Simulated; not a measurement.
# Angle-resolved view of monolayer NbSeS, part 2 of 4

Aim: the bands that angle-resolved photoemission would see on monolayer NbSeS, and the vacuum level.

DFT, LDA, plane-wave PAW, default files, scalar-relativistic.

So far. Step 2 (The crystal that the slab is cut from): At the Fermi level the DOS is 6.22 states/eV a cell, and on the broadened curves Nb 4d holds 71 % of the total there.

## Step 3: Relaxing the atoms

System of this step: NbSeS. The cell holds 3 atoms: 1 S, 1 Nb and 1 Se. Cell: a = 3.436 Å, b = 3.436 Å, c = 18.229 Å, α = 90.0°, β = 90.0°, γ = 120.0°. It derives from NbSeS. How the cell was made: sheets cut from a layered crystal; 1 sheet. Regions: L1, 1 atom (1 S); L2, 1 atom (1 Nb); L3, 1 atom (1 Se). Vacuum lies along c.

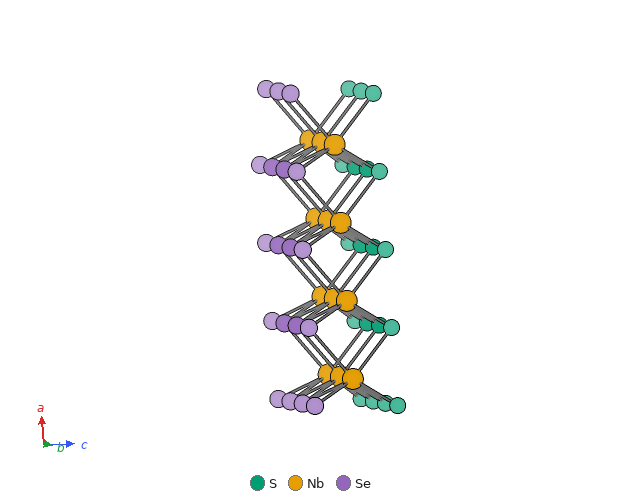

The cell of this step (sulfur teal, niobium orange, selenium purple). 3×2×1 cells are drawn. Some periodic images of atoms are drawn too.

The cut or typed positions aren't at rest, and spectra shift with geometry, so the relaxation comes first. A dipole correction cancels the field between unlike faces. A dispersion term is on. Its parameters are those fitted for PBE, a rough choice beside LDA, which binds strongly by itself.

File input.yaml:

```yaml
crystal:
  lattice:
    - [3.436157011, 0.0, 0.0]
    - [-1.718078505, 2.975799263, 0.0]
    - [0.0, 0.0, 18.228784532]
  atoms:
    - { symbol: S, position: [0.666666667, 0.333333333, 0.588562804] }
    - { symbol: Nb, position: [0.0, 0.0, 0.505791172], spin: -0.6 }
    - { symbol: Se, position: [0.666666667, 0.333333333, 0.411437196] }
magnetization:
  spin_polarized: true
kpoints:
  mp_grid: { grid: [12, 12, 1] }
scf:
  occupations: { method: fermi_dirac, width: 0.05 }
  n_extra_bands: 8
hamiltonian:
  xc: lda
  pseudopotentials: { kind: paw }
  dispersion: d3bj
output:
  forces: true
  write_potential: true
  volumetric_format: []
efield:
  axis: 3
  dipole_correction: true
relax:
  f_tol: 0.03
  max_steps: 45
```

Run with:

```console
$ dft run input.yaml --threads 2 --pin off --max-ram 4096MiB --backend cpu --events-out ev --progress --plain --runs-dir out
```

Numbers of over 12 decimals in the logs are rounded to 6 here.

The log of the run:

```text
Warning: the engine holds no damping parameters fitted to this dispersion correction and functional, so the run takes those fitted to pbe (hamiltonian.dispersion, under Limitations)
[...]
Crystal: 3 atoms, lattice volume = 186.395 Å³
Basis set: ecut = 420 eV, 3589 PW (Γ)
Bands: 26, of which v1, the nominal top of the filled ones, is band 18 counted from 1 (17 counted from 0)
Symmetry: 6 space group operations
k-points: 19 of 144 (time reversal used)
[...]
Starting moments: Σ|m| = 0.6 μB on 1 of 3 sites
[...]
SCF iter   1: F=—  HF=-10699.821703 eV  |F-HF|=—  |Δ(HF+E_count)|=         —  Δρ=1.92e-2 (↑1.70e-2 ↓1.92e-2)  dr2=3.77e0  dr2_m=9.73e-3  M=-0.447 μB ∫|m|=0.485 μB  β_m=1.00  ethr=3.10e-3  p=0.000 e·Å  D=1.96e-6 V/Å  ΔV_dip=-0.00 eV  dr2_dipole=8.16e-3  V_vac-E_F(+/−)=6.75/6.75 eV  ⟨swp⟩=9.6  Hψ=5784  notcnv=0
[...]
efield: sawtooth ramp at fractional position 0.9500 (placed from the atoms, in the widest stretch of the axis that holds none; the zero of the levels goes with the place), width 0.1000; the density the first Hamiltonian is built on has a dipole p = 0.000 e·Å; the dipole correction subtracts the counter field D = 1.96e-6 V/Å, which shifts the + side's vacuum level by -0.00 eV against the − side's; the planar-averaged density in the ramp window peaks in size at 8.8e-6 e/Å³
[...]
spin=Collinear: LDOS preconditioning applied to the charge; magnetization (m = ρ↑ − ρ↓) channel mixes plain (no charge-response kernel on spin).
SCF iter   2: F=—  HF=-10699.254344 eV  |F-HF|=—  |Δ(HF+E_count)|=   5.67e-1  Δρ=1.16e-2 (↑1.14e-2 ↓1.16e-2)  dr2=1.45e0  dr2_m=9.45e-5  M=-0.430 μB ∫|m|=0.463 μB  β_m=0.49  ethr=3.10e-3  p=-0.007 e·Å  D=-6.89e-3 V/Å  ΔV_dip=0.13 eV  dr2_dipole=4.64e-3  V_vac-E_F(+/−)=6.44/6.31 eV  ⟨swp⟩=2.1  Hψ=1688  notcnv=0  defer=146
density mixer auto → msr1: a metal under ldos (density of states about μ 0.86 of a free-electron gas's, 10 screened modes)
SCF iter   3: F=—  HF=-10699.071117 eV  |F-HF|=—  |Δ(HF+E_count)|=   1.83e-1  Δρ=3.83e-3 (↑3.44e-3 ↓3.83e-3)  dr2=6.46e-2  dr2_m=3.14e-3  M=-0.364 μB ∫|m|=0.390 μB  β_m=0.63  ethr=3.10e-3  p=-0.011 e·Å  D=-1.04e-2 V/Å  ΔV_dip=0.19 eV  dr2_dipole=2.20e-3  V_vac-E_F(+/−)=6.14/5.95 eV  ⟨swp⟩=2.4  Hψ=1470  notcnv=0  defer=146
[...]
SCF iter  11: F=-10699.097078 eV  HF=-10699.097078 eV  |F-HF|=6.94e-9  |Δ(HF+E_count)|=   1.80e-7  Δρ=1.41e-6 (↑1.41e-6 ↓1.09e-6)  dr2=6.29e-9  dr2_m=1.48e-9  M=-0.000 μB ∫|m|=0.000 μB  ethr=3.48e-10  p=-0.012 e·Å  D=-1.17e-2 V/Å  ΔV_dip=0.21 eV  dr2_dipole=1.89e-10  V_vac-E_F(+/−)=6.13/5.92 eV  ⟨swp⟩=9.3  Hψ=5616  notcnv=0
WARN: the starting moments were not kept: the SCF closed with an absolute magnetisation of 3.3e-4 μB, where they sum to 0.6 μB in size (1 site). That is at most 0.1 of that sum. Measured as dr2_m measures the in/out step, that magnetisation stands 1.6e-8 eV from none, at or under the dr2_threshold of 2.3e-5 eV: it is no larger than a step whose dr2_m would equal this threshold. The system may hold no moment; this SCF [...]
SCF 1 converged in 11 iterations: F = -10699.097078 eV  dr2 = 6.29e-9
[...]
relax step   1: F+E_penalty+E_count = -10699.09707773 eV  Δ(F+E_penalty+E_count) = +0.000e0 eV  max|allowed force component| = 8.458e-1 eV/Å  Δτ_max = 0.0000 Å  (11 SCF iters, dr2 threshold 2.25e-5 eV, accepted)
[...]
Starting moments: Σ|m| = 0.6 μB on 1 of 3 sites; this step starts from the density that it was given
[...]
iter 1 solved again at ethr=1.03e-4 eV; its pass at ethr=3.10e-3 eV (dr2=3.59e-2 eV) is discarded
SCF iter   1: F=—  HF=-10699.040729 eV  |F-HF|=—  |Δ(HF+E_count)|=         —  Δρ=1.96e-3 (↑1.95e-3 ↓1.96e-3)  dr2=3.90e-2  dr2_m=3.05e-5  M=-0.000 μB ∫|m|=0.001 μB  β_m=0.40  ethr=1.03e-4  p=-0.012 e·Å  D=-1.18e-2 V/Å  ΔV_dip=0.21 eV  dr2_dipole=2.05e-3  V_vac-E_F(+/−)=6.24/6.02 eV  ⟨swp⟩=2.0  Hψ=4604  notcnv=0  defer=143
efield: sawtooth ramp at fractional position 0.9500 (handed on by an earlier solve), width 0.1000; the density the first Hamiltonian is built on has a dipole p = -0.012 e·Å; the dipole correction subtracts the counter field D = -1.18e-2 V/Å, which shifts the + side's vacuum level by +0.21 eV against the − side's; the planar-averaged density in the ramp window peaks in size at 9.1e-6 e/Å³
[...]
SCF iter   2: F=—  HF=-10699.043139 eV  |F-HF|=—  |Δ(HF+E_count)|=   2.41e-3  Δρ=1.25e-3 (↑1.25e-3 ↓1.25e-3)  dr2=1.49e-2  dr2_m=1.22e-5  M=-0.000 μB ∫|m|=0.001 μB  β_m=0.52  ethr=1.03e-4  p=-0.010 e·Å  D=-9.44e-3 V/Å  ΔV_dip=0.17 eV  dr2_dipole=9.87e-4  V_vac-E_F(+/−)=6.22/6.04 eV  ⟨swp⟩=1.9  Hψ=1070  notcnv=0  defer=146
[...]
SCF iter   5: F=-10699.048044 eV  HF=-10699.048042 eV  |F-HF|=1.70e-6  |Δ(HF+E_count)|=   1.63e-5  Δρ=2.44e-5 (↑2.42e-5 ↓2.44e-5)  dr2=4.04e-6  dr2_m=1.01e-10  M=-0.000 μB ∫|m|=0.000 μB  ethr=1.28e-7  p=-0.005 e·Å  D=-4.70e-3 V/Å  ΔV_dip=0.09 eV  dr2_dipole=1.33e-7  V_vac-E_F(+/−)=6.21/6.13 eV  ⟨swp⟩=10.3  Hψ=7520  notcnv=0
the starting moments were not kept: the SCF closed with an absolute magnetisation of 8.8e-5 μB, where they sum to 0.6 μB in size (1 site). That is at most 0.1 of that sum. Measured as dr2_m measures the in/out step, that magnetisation stands 1.0e-9 eV from none, at or under the dr2_threshold of 4.5e-5 eV: it is no larger than a step whose dr2_m would equal this threshold.
SCF 2 converged in 5 iterations: F = -10699.048044 eV  dr2 = 4.04e-6
relax step   2: F+E_penalty+E_count = -10699.04804410 eV  Δ(F+E_penalty+E_count) = +4.903e-2 eV  max|allowed force component| = 1.546e0 eV/Å  Δτ_max = 0.1248 Å  (5 SCF iters, dr2 threshold 4.47e-5 eV, rejected (line search))
SCF iter   1: F=—  HF=-10699.133817 eV  |F-HF|=—  |Δ(HF+E_count)|=         —  Δρ=1.15e-3 (↑1.13e-3 ↓1.15e-3)  dr2=9.95e-3  dr2_m=5.35e-5  M=0.000 μB ∫|m|=0.001 μB  β_m=0.30  ethr=3.47e-4  p=-0.005 e·Å  D=-4.70e-3 V/Å  ΔV_dip=0.09 eV  dr2_dipole=1.83e-4  V_vac-E_F(+/−)=6.14/6.06 eV  ⟨swp⟩=5.9  Hψ=3294  notcnv=0  defer=146
[...]
SCF iter   8: F=-10699.136782 eV  HF=-10699.136782 eV  |F-HF|=4.83e-9  |Δ(HF+E_count)|=   1.50e-8  Δρ=7.46e-7 (↑7.22e-7 ↓7.46e-7)  dr2=4.16e-9  dr2_m=2.95e-12  M=-0.000 μB ∫|m|=0.000 μB  ethr=5.42e-11  p=-0.007 e·Å  D=-6.39e-3 V/Å  ΔV_dip=0.12 eV  dr2_dipole=2.60e-10  V_vac-E_F(+/−)=6.13/6.01 eV  ⟨swp⟩=6.8  Hψ=5885  notcnv=0
[...]
SCF 3 converged in 8 iterations: F = -10699.136782 eV  dr2 = 4.16e-9
relax step   3: F+E_penalty+E_count = -10699.13678248 eV  Δ(F+E_penalty+E_count) = -3.970e-2 eV  max|allowed force component| = 1.597e-1 eV/Å  Δτ_max = 0.0554 Å  (8 SCF iters, accepted)
[...]
relax step   4: F+E_penalty+E_count = -10699.13747822 eV  Δ(F+E_penalty+E_count) = -6.957e-4 eV  max|allowed force component| = 6.211e-2 eV/Å  Δτ_max = 0.0043 Å  (5 SCF iters, dr2 threshold 1.59e-6 eV, accepted)
SCF iter   1: F=—  HF=-10699.137708 eV  |F-HF|=—  |Δ(HF+E_count)|=         —  Δρ=6.87e-5 (↑6.32e-5 ↓6.87e-5)  dr2=4.80e-5  dr2_m=1.44e-6  M=0.000 μB ∫|m|=0.000 μB  β_m=0.30  ethr=6.10e-7  p=-0.006 e·Å  D=-5.63e-3 V/Å  ΔV_dip=0.10 eV  dr2_dipole=1.38e-5  V_vac-E_F(+/−)=6.11/6.00 eV  ⟨swp⟩=2.3  Hψ=2034  notcnv=0  defer=146
[...]
SCF iter   7: F=-10699.137584 eV  HF=-10699.137584 eV  |F-HF|=8.02e-10  |Δ(HF+E_count)|=   2.06e-9  Δρ=2.13e-7 (↑2.13e-7 ↓1.87e-7)  dr2=2.43e-10  dr2_m=1.07e-11  M=0.000 μB ∫|m|=0.000 μB  ethr=4.12e-12  p=-0.005 e·Å  D=-4.98e-3 V/Å  ΔV_dip=0.09 eV  dr2_dipole=1.79e-11  V_vac-E_F(+/−)=6.10/6.01 eV  ⟨swp⟩=5.4  Hψ=4847  notcnv=0
[...]
SCF 5 converged in 7 iterations: F = -10699.137584 eV  dr2 = 2.43e-10
relax step   5: F+E_penalty+E_count = -10699.13758369 eV  Δ(F+E_penalty+E_count) = -1.055e-4 eV  max|allowed force component| = 1.428e-3 eV/Å  Δτ_max = 0.0022 Å  (7 SCF iters, accepted)
NSCF: frozen V_eff on 19 k-points
the band table was solved once a step of the walk had ended and its energy, with any forces and stress, was formed, with the checks that follow a solve (7042 applications of the Hamiltonian). They found nothing against the state; the energy, forces and stress were not computed again (output.eigenvalues in the input reference)
WARN: The output density's exchange-correlation potential varies sharply where the density is thin. Do not read a vacuum level from v_tot or v_xc, or from such a field of the output density. On a cell that repeats whose density bears no net charge and no dipole along the vacuum's axis use v_es (v_loc + v_h of the components); under efield.dipole_correction with no amplitude use v_es + v_field, which holds any externa [...]
SCF converged after 7 iterations
Magnetization: 0.0000 μB (17.5000 up, 17.5000 down)
Absolute magnetization: 0.0000 μB (∫|ρ↑−ρ↓|, with the PAW one-centre terms)
[...]
Per-site moments (μB) at R_I (Å): [(1.2826589212484365e-7, 1.012219), (1.1493480834639904e-6, 1.012219), (2.705790128164086e-8, 1.072974)]
Free energy (F): -10699.137584 eV
[...]
Internal energy: -10699.111089 eV  (E = F + TS)
E sigma→0 (E₀):  -10699.124336 eV
Entropy (-TS):   -0.026495 eV (-8.832 meV/atom)
Fermi energy:    -0.788271 eV
Dipole field:    D = -0.004974 V/Å  (p = -0.005123 e·Å, saw-weighted, corrected)
Work function:   Φ+ = 6.0984 eV   Φ− = 6.0077 eV
Levels:          The Fermi level and band energies are counted from a zero that moves with the ramp; work functions are not
[...]
--- Forces (eV/Å), atoms counted from 1 ---
  atom   1  S      0.00000000     0.00000000    -0.00115834
  atom   2  Nb     0.00000000     0.00000000     0.00073532
  atom   3  Se     0.00000000     0.00000000     0.00123242
  max |Σ_I F_I| component: 8.09e-4 eV/Å
--- Band table (eV; the first three rows and the last of 38) ---
  k-point 0 ↑: bands = [... 14 lower, -2.0058, -1.8311, -1.8311, 0.2619, 2.1514, 2.1514, 2.5030, 2.5030, ... 4 higher]
  k-point 1 ↑: bands = [... 14 lower, -2.3807, -1.9419, -1.6093, 0.1539, 1.9843, 2.3084, 2.3283, 2.4261, ... 4 higher]
  k-point 2 ↑: bands = [... 14 lower, -2.9626, -2.1445, -1.5502, -0.2104, 1.7730, 2.1588, 2.2490, 2.7730, ... 4 higher]
  k-point 18 ↓: bands = [... 14 lower, -4.0291, -3.1873, -2.2132, -0.3450, 0.9622, 3.0041, 3.1074, 4.0228, ... 4 higher]
--- Relaxed structure (5 steps of the walk, 4 accepted, 0 SCFs on fresh bases) ---
  F+E_penalty+E_count = -10699.13758369 eV   max|allowed force component| = 1.428e-3 eV/Å
  atoms:
    - { symbol: S, position: [0.666667, 0.333333, 0.585511] }
    - { symbol: Nb, position: [-2.4671622798169472e-17, -1.2335811347385948e-17, 0.506285] }
    - { symbol: Se, position: [0.666667, 0.333333, 0.413995] }
```

Run time: 20 s. Hardware: 2 threads of Intel Xeon 6975P-C (Granite Rapids), shared host; peak memory 0.57 GiB.

The steps of the relaxation:

```csv
step,energy less that of the first step (eV),largest force component (eV/Å)
1,0.0000,0.8458
2,0.0490,1.5457
3,-0.0397,0.1597
4,-0.0404,0.0621
5,-0.0405,0.0014
```

Relaxation step 2 was tried and not accepted.

The run keeps the 6 symmetry operations that it works with, so distortions that break them were not tested.

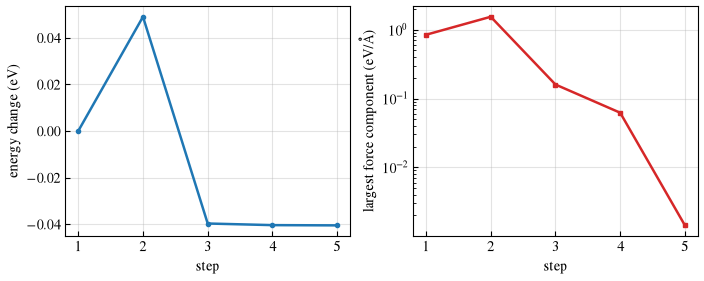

Energy and largest force along the relaxation.

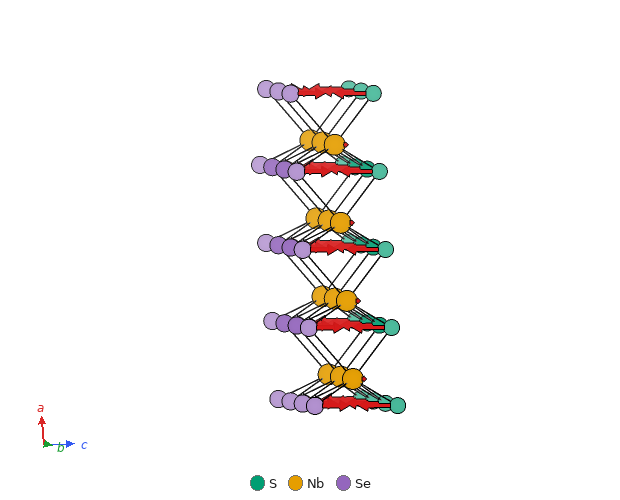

Displacements in the relaxation, exaggerated; the longest in the cell stands for 0.06 Å. 3×2×1 cells are drawn. Some periodic images of atoms are drawn too.

The atoms that moved most (Å):

```csv
atom,dx,dy,dz,length
S1,0.000,0.000,-0.056,0.056
Se3,0.000,0.000,0.047,0.047
Nb2,0.000,0.000,0.009,0.009
```

Final coordinates:

```xyz
3
Lattice="3.4362 0.0000 0.0000 -1.7181 2.9758 0.0000 0.0000 0.0000 18.2288" Properties=species:S:1:pos:R:3
S     1.7181    0.9919   10.6732
Nb    0.0000    0.0000    9.2290
Se    1.7181    0.9919    7.5466
```

This step gave:

```yaml
free_energy: -10699.1376 eV
energy_at_zero_smearing: -10699.1243 eV
smearing_term_ts: 0.02650 eV
fermi_energy: -0.7883 eV
symmetry_operations: 6
work_function_upper_face: 6.098 eV
work_function_lower_face: 6.008 eV
```

The relaxation ends 14 meV an atom lower, with a largest force component of 0.0014 eV/Å. The starting moments have collapsed: the run ends non-magnetic.

(Part 2 of 4 ends here.)

[Logs are printed without paths, hosts, clocks, repeated set-up lines and the standing remarks that a program may print on its own settings, such as how far it seeks lower states.]

[Hosts, paths, dates, database ids (printed as entryN), source tags and the programs' standing remarks are cut or masked in the printed files.]

[Maps of the electrostatic potential energy from the program leave out the sawtooth potential of an applied field or a dipole correction, so their vacuum need not be flat; work functions include it.]
